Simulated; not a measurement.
# Run report: Cu3Au, single-point calculation

System: Cu3Au (4 atoms in the cell).
Method: DFT PBE, scalar-relativistic, plane waves, PAW, no spin polarisation.

The structure derives from an entry of the Crystallography Open Database. It belongs to a series of runs on one base structure; here: volume 13.503 Å³/atom.

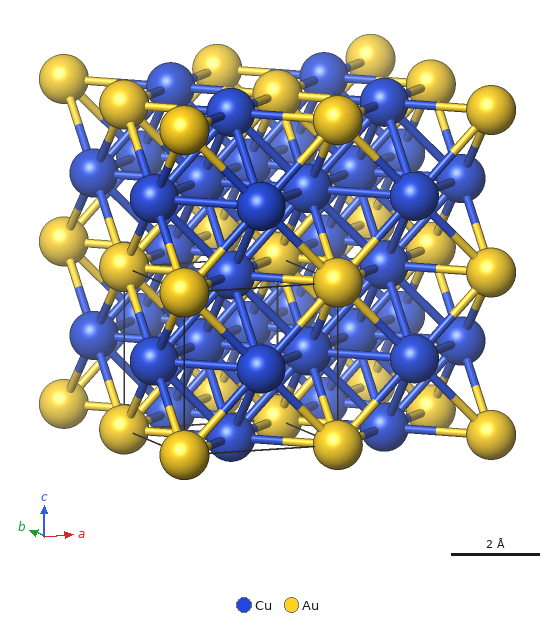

Fig. 1: The structure (ball-and-stick view of the cell of the calculation, repeated 2 × 2 × 2, seen slightly off an axis). An atom can appear more than once, as a periodic image.

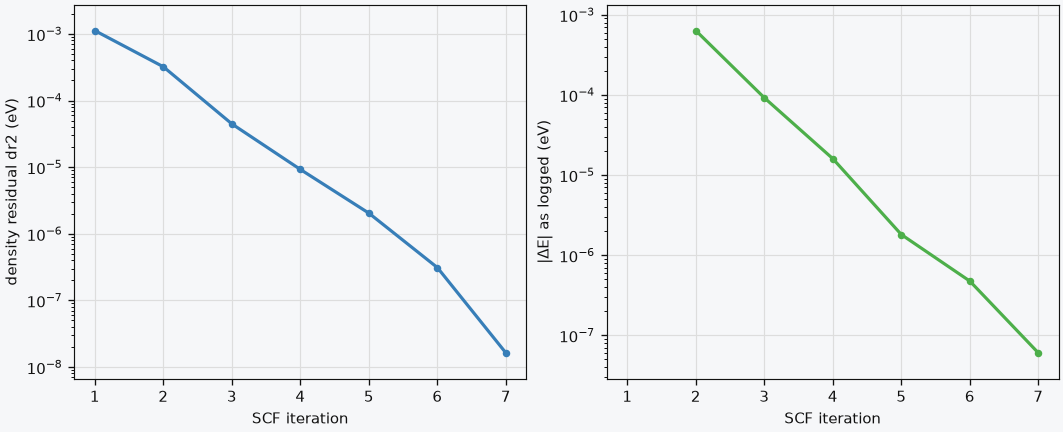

Fig. 2: Convergence of the self-consistent field: density residual dr2 and size of the energy change against the SCF iteration. The residual falls at every step.

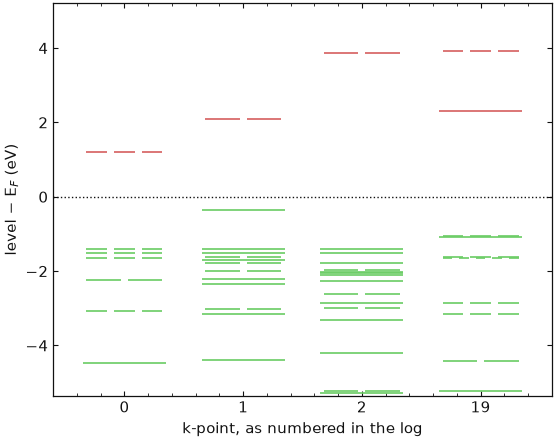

Fig. 3: Kohn–Sham levels near the Fermi level (dotted) at the few k-points that the log prints; levels within 0.02 eV of each other stand side by side. The system is metallic on the full mesh.

The input that produced these results follows, with the program's output.

## Input file
```yaml
crystal:
  lattice:
    - [3.7800158058, 0.0, 0.0]
    - [0.0, 3.7800158058, 0.0]
    - [0.0, 0.0, 3.7800158058]
  atoms:
    - { symbol: Cu, position: [0.0, 0.5, 0.5] }
    - { symbol: Cu, position: [0.5, 0.0, 0.5] }
    - { symbol: Cu, position: [0.5, 0.5, 0.0] }
    - { symbol: Au, position: [0.0, 0.0, 0.0] }
basis:
  ecutwfc: 420
  ecutrho_ratio: 4
kpoints:
  mp_grid: { grid: [6, 6, 6] }
hamiltonian:
  xc: pbe
scf:
  occupations: { method: gaussian, width: 0.05 }
output:
  forces: true
  stress: true
  eigenvalues: true
```

Launch command:
```bash
dft run input.yaml --threads 4 --pin off --max-ram 7168MiB --backend cpu --events-out ev --progress --plain --runs-dir out
```

## Log
```
Engine: dft, aarch64-unknown-linux-gnu
Pseudopotentials: kind: paw
Pseudopotential: Cu, paw, valence charge 19, recommended cutoff 420 eV (normal), Cu.paw
Pseudopotential: Au, paw, valence charge 19, recommended cutoff 420 eV (normal), Au.paw
Functional definition: PBE
  parameter kappa = 0.804
  parameter beta = 0.06672455060314922
  exchange = pbe_x(kappa = kappa, mu = beta*pi^2/3)
  correlation = pbe_c(beta = beta)
Crystal: 4 atoms, lattice volume = 54.011 Å³
Basis set: ecut = 420 eV, 1021 PW (Γ), exchange–correlation on 54×54×54 points (8 copies of the dense FFT grid, shifted against one another)
Bands: 46, of which v1, the nominal top of the filled ones, is band 38 counted from 1 (37 counted from 0)
Symmetry: 48 space group operations
Space group: Pm-3m (ITA 221), of the structure as read, at distance tolerance 3.8e-5 Å
k-points: 20 of 216
Non-local potential: Cu, projectors of the file, l = 0: 3, l = 1: 2, l = 2: 3, l = 3: 1
Non-local potential: Au, projectors of the file, l = 0: 3, l = 1: 2, l = 2: 2, l = 3: 1
PAW form: soft (Blöchl's): semilocal exchange-correlation on the pseudo side does not see the compensation charge
PAW one-centre angular grid: Cu, 590 points (default); XC on 64 Gauss nodes
PAW one-centre angular grid: Au, 590 points (default); XC on 64 Gauss nodes
Initial density: superposition of atomic densities (neutral atoms: chi_scale 0, normalization atom), corrected by the library's trained network
Initial wavefunctions: pseudopotential atomic-orbital guess
Functional: x = pbe(κ = 0.804, μ = 0.2195149727645171), c = pbe(β = 0.06672455060314922)
SCF iter   1: F=—  HF=-33025.004447 eV  |F-HF|=—  |Δ(HF+E_count)|=         —  Δρ=2.04e-3  dr2=1.12e-3  ethr=1.77e-3  ⟨swp⟩=6.3  Hψ=3147  notcnv=0  defer=11
preconditioner: auto → Resta (q_TF=auto, 2.888 Å⁻¹)  ε∞=11.6  [insulator: Δε(μ)=0.118 eV  Ē_g=10.297 eV  σ=0.050 eV  W_gap=0.50  n_scr=26 (ndim 8)  ℏωp=33.5 eV  f_vac=0.000  D(μ)=1.28/eV (n_scr^D=6)  ε∞_Penn≈11.6]
SCF iter   2: F=—  HF=-33025.005081 eV  |F-HF|=—  |Δ(HF+E_count)|=   6.34e-4  Δρ=1.10e-3  dr2=3.21e-4  ethr=1.47e-6  ⟨swp⟩=2.1  Hψ=1663  notcnv=0  defer=21
preconditioner: auto → Kerker (q_TF=auto, 2.888 Å⁻¹)  [metal: Δε(μ)=0.115 eV  Ē_g=10.297 eV  σ=0.050 eV  W_gap=0.50  n_scr=26 (ndim 8)  ℏωp=33.5 eV  f_vac=0.000  D(μ)=1.28/eV (n_scr^D=6)]
SCF iter   3: F=—  HF=-33025.005173 eV  |F-HF|=—  |Δ(HF+E_count)|=   9.21e-5  Δρ=3.02e-4  dr2=4.46e-5  ethr=4.22e-7  ⟨swp⟩=2.0  Hψ=1083  notcnv=0  defer=21
SCF iter   4: F=—  HF=-33025.005157 eV  |F-HF|=—  |Δ(HF+E_count)|=   1.60e-5  Δρ=1.35e-4  dr2=9.24e-6  ethr=5.87e-8  ⟨swp⟩=2.0  Hψ=1177  notcnv=0  defer=21
SCF iter   5: F=—  HF=-33025.005155 eV  |F-HF|=—  |Δ(HF+E_count)|=   1.81e-6  Δρ=5.27e-5  dr2=2.04e-6  ethr=1.22e-8  ⟨swp⟩=2.0  Hψ=1266  notcnv=0  defer=21
SCF iter   6: F=—  HF=-33025.005155 eV  |F-HF|=—  |Δ(HF+E_count)|=   4.75e-7  Δρ=1.97e-5  dr2=3.11e-7  ethr=2.69e-9  ⟨swp⟩=2.0  Hψ=1157  notcnv=0  defer=21
SCF iter   7: F=-33025.005155 eV  HF=-33025.005155 eV  |F-HF|=1.68e-8  |Δ(HF+E_count)|=   6.04e-8  Δρ=4.31e-6  dr2=1.63e-8  ethr=1.32e-10  ⟨swp⟩=7.7  Hψ=3772  notcnv=0
SCF 1 converged in 7 iterations: F = -33025.005155 eV  dr2 = 1.63e-8
  greatest PAW one-centre occupation: 1.000 electrons in one spin orbital (limit 2), on the Au atom at site 3 (counted from 0), in its partial waves of l = 0
SCF converged after 7 iterations
Free energy (F): -33025.005155 eV
Harris-Foulkes:  -33025.005155 eV  (|F-HF|=1.68e-8)
Internal energy: -33025.003548 eV  (E = F + TS)
E sigma→0 (E₀):  -33025.004351 eV
Entropy (-TS):   -0.001607 eV (-0.402 meV/atom)
Fermi energy:    17.525947 eV
--- Per-component energies (eV) ---
  E_band       = -1301.950768
  E_kinetic    = 1502.953885
  E_local      = -14236.777406  (includes V_loc(G=0)·N_el)
  E_nonlocal   = 1251.021618
  E_hartree    = 6266.027948
  E_xc         = -495.674065
  E_vxc        = -620.627477  (∫ρ·V_xc dr)
  E_paw        = -14702.366913  (= ΣΔE_a)
  E_vpaw       = -1730.589064  (= ΣTr[D̂ρ^β])
  E_aug_tail   = 0.002160  (compensation charges beyond the density's cutoff)
  E_ewald      = -12610.190777
  E_smearing   = -0.001607  (= −TS)
  E_closure    = 0.000000  (closes the sum)
  Σ components = -33025.005155   (vs F -33025.005155, Δ=0.00e0)
--- Forces (eV/Å), atoms counted from 1 ---
  atom   1  Cu     0.00000000    -0.00000000    -0.00000000
  atom   2  Cu     0.00000000    -0.00000000     0.00000000
  atom   3  Cu     0.00000000    -0.00000000     0.00000000
  atom   4  Au     0.00000000     0.00000000     0.00000000
  max |Σ_I F_I| component: 1.43e-28 eV/Å
--- Stress (GPa, compression-positive) ---
       -0.010801      -0.000000       0.000000
        0.000000      -0.010801       0.000000
        0.000000      -0.000000      -0.010801
  P = ⅓ Tr σ = -0.0108 GPa (-0.108 kbar)
--- Band table (eV; the first three rows and the last of 20) ---
  k-point 0: bands = ["-94.8676", "-94.8605", "-94.8605", "-88.5294", "-52.2664", "-52.2664", "-52.2664", "-52.2410", "-52.2410", "-52.2410", "-52.2234", "-52.2234", "-52.2234", "-39.9465", "-39.9465", "-39.9465", "8.0019", "11.2350", "11.2350", "12.0347", "12.0347", "12.0347", "13.0637", "14.4582", "14.4582", "14.4582", "15.2809", "15.2809", "15.8682", "15.8827", "15.8827", "16.0091", "16.0091", "16.0091", "16.1128", "16.1128", "16.1128", "18.7329", "18.7329", "18.7329", "23.2985", "24.7606", "24.7606", "28.3294", "28.3294", "28.3294"]
  k-point 1: bands = ["-94.8673", "-94.8610", "-94.8606", "-88.5294", "-52.2648", "-52.2648", "-52.2636", "-52.2414", "-52.2414", "-52.2411", "-52.2263", "-52.2246", "-52.2246", "-39.9475", "-39.9465", "-39.9465", "8.3276", "11.3511", "11.3796", "12.0969", "12.1083", "12.1083", "13.1382", "14.3771", "14.5175", "14.5175", "15.1684", "15.3187", "15.5166", "15.5166", "15.7499", "15.7570", "15.8369", "15.9043", "15.9043", "16.0093", "16.1126", "17.1699", "19.6167", "19.6167", "23.8064", "24.6613", "26.4528", "27.8290", "27.8454", "27.8454"]
  k-point 2: bands = ["-94.8662", "-94.8621", "-94.8606", "-88.5294", "-52.2610", "-52.2610", "-52.2559", "-52.2427", "-52.2427", "-52.2412", "-52.2342", "-52.2270", "-52.2270", "-39.9494", "-39.9465", "-39.9465", "9.2311", "11.5608", "11.6094", "12.2362", "12.2929", "12.2929", "13.3154", "14.2001", "14.5214", "14.5214", "14.6593", "14.9146", "14.9146", "15.2602", "15.4128", "15.4723", "15.4986", "15.5592", "15.5592", "15.7321", "16.0096", "16.1122", "21.3845", "21.3845", "24.2574", "24.4338", "25.8483", "25.8483", "26.4776", "27.1416"]
  k-point 19: bands = ["-94.8629", "-94.8629", "-94.8629", "-88.5293", "-52.2788", "-52.2623", "-52.2623", "-52.2623", "-52.2261", "-52.2261", "-52.2261", "-52.2254", "-52.2254", "-39.9491", "-39.9491", "-39.9491", "11.1655", "11.1655", "11.1655", "12.3024", "13.1150", "13.1150", "14.3840", "14.3840", "14.3840", "14.6764", "14.6764", "14.6764", "15.8852", "15.8852", "15.8869", "15.8869", "15.8869", "15.9158", "15.9158", "15.9158", "16.4516", "16.4724", "16.4724", "16.4724", "19.8451", "21.4453", "21.4453", "21.4453", "35.5285", "35.5285"]
```

## Summary

| quantity | value |
| --- | --- |
| outcome | converged |
| space group (tolerance 0.01 Å) | Pm-3m (221) |
| electrons treated | 76 |
| free energy | −33025.0052 eV |
| Fermi energy | 17.526 eV |
| gap on the k-point mesh | none (metallic) |
| pressure | −0.01 GPa |
| largest force (length of the vector) | under 0.001 eV/Å |
| hardware | 4 threads of Arm Neoverse V1, 24 GiB of memory available, shared host |
| wall time | 0.9 s (CPU time 3 s) |
| peak memory | 0.37 GiB |

## Remarks

Spin–orbit coupling is left out, which matters for Au.
